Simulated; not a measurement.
Single-point calculation, with input and output: Pb

Pb (P6₃/mmc, 8 atoms in the cell), computed with DFT PBE, scalar-relativistic, plane waves, PAW, no spin polarisation.

The structure derives from an entry of the Crystallography Open Database. It belongs to a series of runs on one base structure; here: the host in the larger cell, on the changed cell's mesh. Figures and captions count atoms from 1; the log counts them from 0 in places.

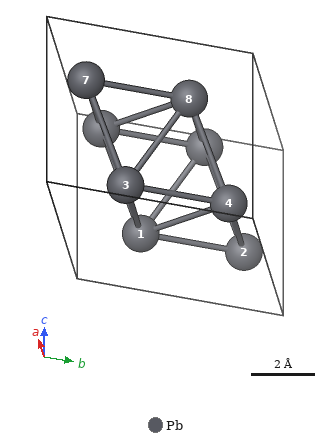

Figure 1. The structure as given in the input (ball-and-stick view of the cell of the calculation, seen at an oblique angle; atoms are numbered from 1 in the order of the input). An atom can appear more than once, as a periodic image. Near neighbours in the periodic cell (some may lie outside the picture): Pb has 12 Pb at 3.54 to 3.57 Å.

The input
```yaml
crystal:
  lattice:
    - [7.0840803163, 1.0e-10, 0.0]
    - [-3.5420401582, 6.1349935163, 0.0]
    - [0.0, 0.0, 5.8485762319]
  atoms:
    - { symbol: Pb, position: [0.1666666667, 0.3333333333, 0.25] }
    - { symbol: Pb, position: [0.1666666667, 0.8333333333, 0.25] }
    - { symbol: Pb, position: [0.6666666667, 0.3333333333, 0.25] }
    - { symbol: Pb, position: [0.6666666667, 0.8333333333, 0.25] }
    - { symbol: Pb, position: [0.3333333333, 0.1666666667, 0.75] }
    - { symbol: Pb, position: [0.3333333333, 0.6666666667, 0.75] }
    - { symbol: Pb, position: [0.8333333333, 0.1666666667, 0.75] }
    - { symbol: Pb, position: [0.8333333333, 0.6666666667, 0.75] }
basis:
  ecutwfc: 420
kpoints:
  mp_grid: { grid: [6, 6, 6] }
hamiltonian:
  xc: pbe
scf:
  occupations: { method: gaussian, width: 0.1 }
output:
  forces: true
  stress: true
  eigenvalues: true
```

Launched with:
```bash
dft run input.yaml --threads 2 --pin off --max-ram 5120MiB --backend cpu --events-out ev --progress --plain --runs-dir out
```

What the program printed
```
Engine: dft, x86_64-unknown-linux-gnu
Pseudopotentials: kind: paw
Pseudopotential: Pb, paw, valence charge 14, recommended cutoff 420 eV (normal), Pb.paw
Functional definition: PBE
  parameter kappa = 0.804
  parameter beta = 0.06672455060314922
  exchange = pbe_x(kappa = kappa, mu = beta*pi^2/3)
  correlation = pbe_c(beta = beta)
Crystal: 8 atoms, lattice volume = 254.184 Å³
Basis set: ecut = 420 eV, 4969 PW (Γ), exchange–correlation on 96×96×80 points (8 copies of the dense FFT grid, shifted against one another)
Bands: 68, of which v1, the nominal top of the filled ones, is band 56 counted from 1 (55 counted from 0)
Symmetry: 96 space group operations
Space group: P63/mmc (ITA 194), of the structure as read, at distance tolerance 6.3e-5 Å
k-points: 28 of 216
Non-local potential: Pb, projectors of the file, l = 0: 2, l = 1: 2, l = 2: 2, l = 3: 2
PAW form: soft (Blöchl's): semilocal exchange-correlation on the pseudo side does not see the compensation charge
PAW one-centre angular grid: Pb, 590 points (default); XC on 64 Gauss nodes
Initial density: superposition of atomic densities (neutral atoms: chi_scale 0, normalization atom), corrected by the library's trained network
Initial wavefunctions: pseudopotential atomic-orbital guess
Functional: x = pbe(κ = 0.804, μ = 0.2195149727645171), c = pbe(β = 0.06672455060314922)
SCF iter   1: F=—  HF=-95251.226704 eV  |F-HF|=—  |Δ(HF+E_count)|=         —  Δρ=5.74e-4  dr2=4.89e-4  ethr=1.77e-3  ⟨swp⟩=7.8  Hψ=8647  notcnv=0  defer=3
preconditioner: auto → Kerker (q_TF=auto, 2.380 Å⁻¹)  [metal: Δε(μ)=0.029 eV  Ē_g=15.898 eV  σ=0.100 eV  W_gap=0.16  n_scr=58 (ndim 8)  ℏωp=24.6 eV  f_vac=0.000  D(μ)=4.21/eV (n_scr^D=20)]
SCF iter   2: F=—  HF=-95251.228611 eV  |F-HF|=—  |Δ(HF+E_count)|=   1.91e-3  Δρ=3.68e-4  dr2=2.31e-4  ethr=4.36e-7  ⟨swp⟩=2.8  Hψ=4115  notcnv=0  defer=3
SCF iter   3: F=—  HF=-95251.228957 eV  |F-HF|=—  |Δ(HF+E_count)|=   3.46e-4  Δρ=6.11e-5  dr2=7.34e-6  ethr=2.06e-7  ⟨swp⟩=3.0  Hψ=3439  notcnv=0  defer=3
SCF iter   4: F=—  HF=-95251.228995 eV  |F-HF|=—  |Δ(HF+E_count)|=   3.83e-5  Δρ=3.06e-5  dr2=1.91e-6  ethr=6.56e-9  ⟨swp⟩=2.0  Hψ=2065  notcnv=0  defer=3
SCF iter   5: F=—  HF=-95251.228997 eV  |F-HF|=—  |Δ(HF+E_count)|=   1.12e-6  Δρ=6.32e-6  dr2=1.22e-7  ethr=1.71e-9  ⟨swp⟩=3.0  Hψ=3367  notcnv=0  defer=3
SCF iter   6: F=-95251.228997 eV  HF=-95251.228997 eV  |F-HF|=1.40e-9  |Δ(HF+E_count)|=   1.10e-7  Δρ=1.47e-6  dr2=6.42e-9  ethr=8.93e-11  ⟨swp⟩=9.2  Hψ=7674  notcnv=0
SCF 1 converged in 6 iterations: F = -95251.228997 eV  dr2 = 6.42e-9
  greatest PAW one-centre occupation: 0.978 electrons in one spin orbital (limit 2), on the Pb atom at site 3 (counted from 0), in its partial waves of l = 2
SCF converged after 6 iterations
Free energy (F): -95251.228997 eV
Harris-Foulkes:  -95251.228997 eV  (|F-HF|=1.40e-9)
Internal energy: -95251.207902 eV  (E = F + TS)
E sigma→0 (E₀):  -95251.218449 eV
Entropy (-TS):   -0.021095 eV (-2.637 meV/atom)
Fermi energy:    10.310512 eV
--- Per-component energies (eV) ---
  E_band       = -366.538040
  E_kinetic    = 2307.170456
  E_local      = -8368.486261  (includes V_loc(G=0)·N_el)
  E_nonlocal   = 2796.382314
  E_hartree    = 3316.730676
  E_xc         = -1764.254018
  E_vxc        = -1057.315171  (∫ρ·V_xc dr)
  E_paw        = -83244.400684  (= ΣΔE_a)
  E_vpaw       = -2677.751034  (= ΣTr[D̂ρ^β])
  E_aug_tail   = 0.000388  (compensation charges beyond the density's cutoff)
  E_ewald      = -10294.350773
  E_smearing   = -0.021095  (= −TS)
  E_closure    = 0.000000  (closes the sum)
  Σ components = -95251.228997   (vs F -95251.228997, Δ=0.00e0)
--- Forces (eV/Å), atoms counted from 1 ---
  atom   1  Pb    -0.00000000     0.00000000    -0.00000000
  atom   2  Pb    -0.00000000     0.00000000    -0.00000000
  atom   3  Pb    -0.00000000    -0.00000000     0.00000000
  atom   4  Pb    -0.00000000     0.00000000     0.00000000
  atom   5  Pb     0.00000000    -0.00000000     0.00000000
  atom   6  Pb     0.00000000    -0.00000000    -0.00000000
  atom   7  Pb     0.00000000    -0.00000000    -0.00000000
  atom   8  Pb    -0.00000000    -0.00000000     0.00000000
  max |Σ_I F_I| component: 5.35e-18 eV/Å
--- Stress (GPa, compression-positive) ---
        0.003860       0.000000      -0.000000
        0.000000       0.003860       0.000000
        0.000000      -0.000000       0.011223
  P = ⅓ Tr σ = 0.0063 GPa (0.063 kbar)
--- Band table (eV; the first three rows and the last of 28) ---
  k-point 0: bands = ["-6.8944", "-6.8944", "-6.8944", "-6.8084", "-6.8084", "-6.8084", "-6.7908", "-6.7827", "-6.7827", "-6.7827", "-6.7768", "-6.7521", "-6.7521", "-6.7521", "-6.7517", "-6.7517", "-6.7348", "-6.7348", "-6.6842", "-6.6842", "-6.6643", "-6.6643", "-6.6643", "-6.6466", "-6.6466", "-6.6466", "-6.5462", "-6.5462", "-6.5426", "-6.5426", "-6.5426", "-6.5321", "-6.5321", "-6.5321", "-6.5305", "-6.5305", "-6.5305", "-6.5128", "-6.5128", "-6.5128", "-1.1560", "2.0871", "2.0871", "2.0871", "2.1183", "3.1996", "3.1996", "3.1996", "6.2861", "7.3990", "7.3990", "7.3990", "8.7833", "8.7833", "8.7833", "9.8468", "9.8468", "9.8468", "11.9782", "11.9782", "11.9782", "12.3650", "12.3650", "12.3650", "15.6037", "15.6037", "15.6037", "15.7127"]
  k-point 1: bands = ["-6.8870", "-6.8870", "-6.8870", "-6.8184", "-6.8184", "-6.8184", "-6.7887", "-6.7876", "-6.7876", "-6.7876", "-6.7764", "-6.7584", "-6.7584", "-6.7395", "-6.7395", "-6.7382", "-6.7382", "-6.7382", "-6.6953", "-6.6953", "-6.6953", "-6.6671", "-6.6671", "-6.6223", "-6.6223", "-6.6223", "-6.5518", "-6.5518", "-6.5516", "-6.5516", "-6.5516", "-6.5281", "-6.5281", "-6.5281", "-6.5249", "-6.5249", "-6.5249", "-6.5136", "-6.5136", "-6.5136", "-1.0309", "1.6525", "2.1792", "2.1792", "2.1792", "3.1828", "3.1828", "3.1828", "7.0165", "7.0165", "7.0165", "7.0221", "8.2784", "8.2784", "8.2784", "10.6008", "10.6008", "10.6008", "12.5141", "12.5141", "12.5141", "12.6530", "12.6530", "12.6530", "15.2423", "15.2423", "15.2423", "15.7285"]
  k-point 2: bands = ["-6.8668", "-6.8668", "-6.8668", "-6.8264", "-6.8264", "-6.8264", "-6.8027", "-6.8027", "-6.8027", "-6.7836", "-6.7763", "-6.7646", "-6.7646", "-6.7509", "-6.7509", "-6.7509", "-6.7507", "-6.7507", "-6.6999", "-6.6999", "-6.6999", "-6.6325", "-6.6325", "-6.5927", "-6.5927", "-6.5927", "-6.5739", "-6.5739", "-6.5739", "-6.5690", "-6.5690", "-6.5217", "-6.5217", "-6.5217", "-6.5172", "-6.5172", "-6.5172", "-6.5157", "-6.5157", "-6.5157", "-0.6565", "0.7749", "2.4351", "2.4351", "2.4351", "3.0646", "3.0646", "3.0646", "6.6425", "6.6425", "6.6425", "7.4267", "7.4267", "7.4267", "8.7051", "12.0963", "12.0963", "12.0963", "12.9484", "12.9484", "12.9484", "13.2509", "13.7833", "13.7833", "13.7833", "14.4539", "14.4539", "14.4539"]
  k-point 27: bands = ["-6.7953", "-6.7953", "-6.7953", "-6.7953", "-6.7953", "-6.7953", "-6.7908", "-6.7908", "-6.7429", "-6.7429", "-6.7429", "-6.7429", "-6.7429", "-6.7429", "-6.6997", "-6.6997", "-6.6698", "-6.6698", "-6.6698", "-6.6698", "-6.6698", "-6.6698", "-6.6471", "-6.6471", "-6.6421", "-6.6421", "-6.6325", "-6.6325", "-6.6325", "-6.6325", "-6.6325", "-6.6325", "-6.5553", "-6.5553", "-6.5553", "-6.5553", "-6.5553", "-6.5553", "-6.5397", "-6.5397", "1.2550", "1.2550", "1.2550", "1.2550", "1.2550", "1.2550", "3.2486", "3.2486", "7.9548", "7.9548", "8.8903", "8.8903", "10.0304", "10.0304", "10.0304", "10.0304", "10.0304", "10.0304", "12.3390", "12.3390", "12.3390", "12.3390", "12.3390", "12.3390", "13.4128", "13.4128", "13.4128", "13.4128"]
```

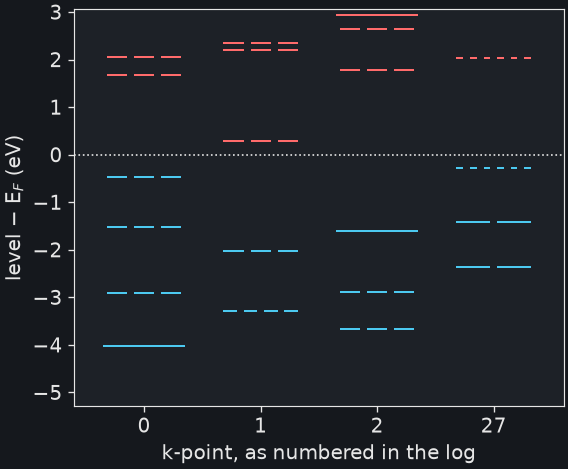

Figure 2. Kohn–Sham levels near the Fermi level (dotted) at the few k-points that the log prints; levels within 0.02 eV of each other stand side by side. The system is metallic on the full mesh.

Key numbers

```tsv
quantity	value
outcome	converged
space group (tolerance 0.01 Å)	P6₃/mmc (194)
electrons treated	112
free energy	−95251.2290 eV
Fermi energy	10.311 eV
gap on the k-point mesh	none (metallic)
pressure	0.01 GPa
largest force (length of the vector)	under 0.001 eV/Å
hardware	2 threads of INTEL XEON PLATINUM @ 2.10GHz (Emerald Rapids), 24 GiB of memory available, shared host
wall time	9.9 s (CPU time 19 s)
peak memory	0.81 GiB
```

Remarks

Spin–orbit coupling is left out, which matters for Pb.
